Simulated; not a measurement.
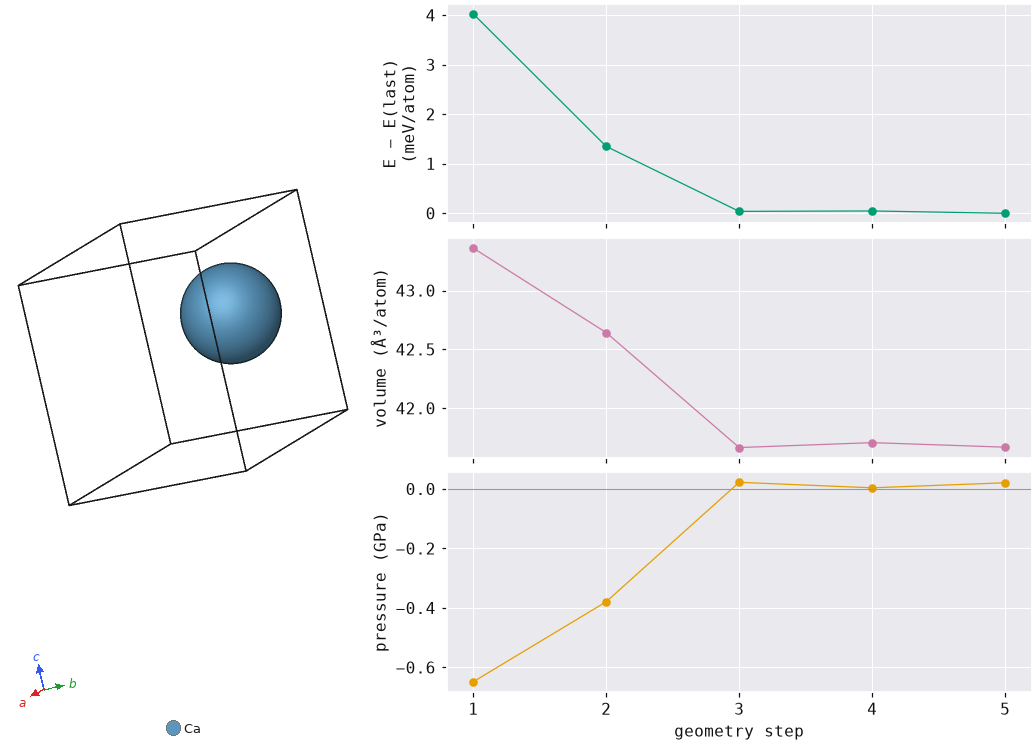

Beside the plot: the structure at the start.

History of a geometry optimisation. Ca (Fm-3m, 1 atom in the cell); the program, DFT PBE, scalar-relativistic, plane waves, PAW; cutoff 420 eV, 7×8×3 k-mesh, tetrahedron occupations. Atoms and cell relax.

It had not finished: it stopped at geometry 5. The energy fell by about 4 meV/atom from the first step to the last. Step 4 went uphill and was rejected by the line search. All forces vanish by symmetry, so only the cell moves. The volume shrinks from 43.4 to 41.7 Å³ per atom (−4 %), as the pressure goes from −0.65 GPa to about 0 GPa.

Cost: the PBE cell relaxation behind this lasted 16 s of wall time on one thread (processor not recorded). The program was a development build.
